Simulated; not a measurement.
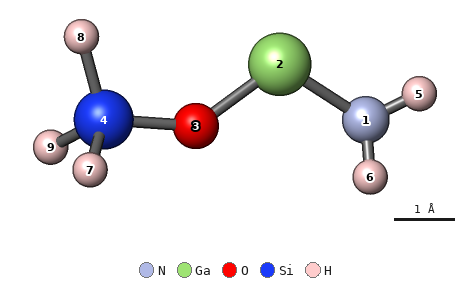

The structure as given in the input (ball-and-stick view, seen at a tilt; atoms are numbered from 1 in the order of the input). Sticks mark near contacts.

**Run report: GaSiNH5O, single-point calculation**

System: GaSiNH5O, multiplicity 2.
Method: UKS wB97M-V/def2-SVP.

The geometry comes from this level: PBE0-D4/def2-TZVP.

Input
```yaml
crystal:
  periodic: [false, false, false]
  atoms:
    - {symbol: N, position_ang: [-0.167047, 2.531607, -0.817121]}
    - {symbol: Ga, position_ang: [0.778593, 1.175103, -0.013185]}
    - {symbol: O, position_ang: [-0.138753, -0.367100, 0.086614]}
    - {symbol: Si, position_ang: [-0.008006, -1.872669, 0.696449]}
    - {symbol: H, position_ang: [0.325876, 3.351479, -1.135720]}
    - {symbol: H, position_ang: [-0.876396, 2.257529, -1.483843]}
    - {symbol: H, position_ang: [-0.235511, -2.874415, -0.380111]}
    - {symbol: H, position_ang: [1.342465, -2.114657, 1.281670]}
    - {symbol: H, position_ang: [-1.021212, -2.086878, 1.765248]}
basis:
  gaussian: {orbitals: def2-SVP}
magnetization: {spin_polarized: true, initial_magnetization: 1}
hamiltonian: {xc: {name: wB97M-V}}
output: {orbitals: {seedname: orbitals}}
```

Command:
```bash
dft run in.yaml --threads 4 --pin off --events-out ev --progress --plain --max-ram 10444MiB
```

What the program printed
```
Functional definition: wB97M-V
  name "wB97M-V"
  cite "Mardirossian & Head-Gordon, J. Chem. Phys. 144, 214110 (2016) doi:10.1063/1.4952647"
  cite "Becke, J. Chem. Phys. 107, 8554 (1997) doi:10.1063/1.475007"
  cite "Vydrov & Van Voorhis, J. Chem. Phys. 133, 244103 (2010) doi:10.1063/1.3521275"
  # Of w^i u^j: cxij and so on, Table III.
  parameter omega = 0.3/bohr
  parameter cx = 0.15
  parameter cx01 = 1.007
  parameter cx10 = 0.259
  parameter css00 = 0.443
  parameter css04 = -1.437
  parameter css10 = -4.535
  parameter css20 = -3.390
  parameter css43 = 4.278
  parameter cos00 = 1.000
  parameter cos10 = 1.358
  parameter cos20 = 2.924
  parameter cos21 = -8.812
  parameter cos60 = -1.390
  parameter cos61 = 9.142
  parameter b = 6.0
  parameter c = 0.01
  gx(w, u) = 1 - cx + cx01*u + cx10*w
  gss(w, u) = css00 + css04*u^4 + css10*w + css20*w^2 + css43*w^4*u^3
  gos(w, u) = cos00 + cos10*w + (cos20 + cos21*u)*w^2 + (cos60 + cos61*u)*w^6
  exchange = spin_sum(e_x_unif_sr(omega)*gx(b97_w, b97_u_x)) + cx*exact_x_sr(omega) + exact_x_lr(omega)
  correlation = spin_sum(e_c_pw_mod_same_spin*gss(b97_w, b97_u_same))
      + integral(e_c_pw_mod_opposite_spin*gos(b97_w_opposite, b97_u_opposite)) + vv10(b, c)
1012 factors; integrals over basis functions are off by at most 1.2e-3 eV
303 factors; integrals over basis functions are off by at most 6.8e-6 eV
mean field evaluation 1: about -63850.0733 eV, gradient 4.6e1 eV
mean field evaluation 2: about -63845.2020 eV, gradient 5.9e1 eV
mean field evaluation 4: about -63858.3585 eV, gradient 3.0e0 eV
mean field evaluation 8: about -63858.4463 eV, gradient 2.6e-1 eV
mean field evaluation 16: about -63858.4474 eV, gradient 9.6e-4 eV
mean field -63858.44735871 eV, -2346.7546556223 hartree, gradient 3.7e-5 eV, S^2 0.752727; 0 other end points of the search recorded, 0 dependent functions left out
reference -63858.44740628 eV, -2346.7546573705 hartree; 33, 32 occupied and 70, 71 virtual orbitals, 1012 factors
Total energy: -63858.44740628 eV, -2346.7546573705 hartree
```

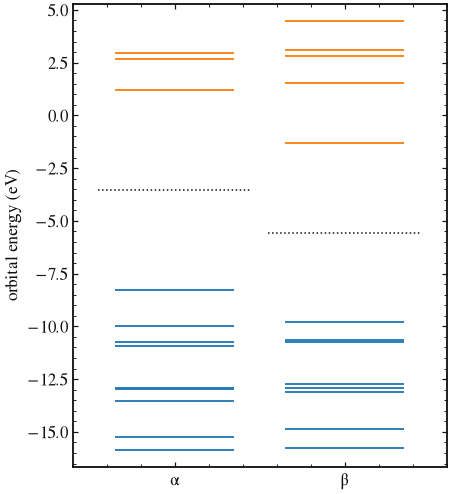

Orbital energies near the frontier for α and β spins; the dotted line parts filled from empty levels, and levels within 0.02 eV of each other stand side by side. α: highest filled −8.28 eV, lowest empty 1.23 eV, 9.51 eV apart; β: highest filled −9.78 eV, lowest empty −1.32 eV, 8.46 eV apart.

Summary

| quantity | value |
| --- | --- |
| outcome | converged |
| total energy | −63858.4474 eV |
| ⟨S²⟩ | 0.753 |
| SCF solution under orbital rotations | stable |
| HOMO (either spin) | −8.28 eV |
| LUMO (either spin) | −1.32 eV |
| hardware | 4 threads of Arm Neoverse V2, 23 GiB of memory available, shared host |
| wall time | 7 s (CPU time 27 s) |
| peak memory | 0.53 GiB |
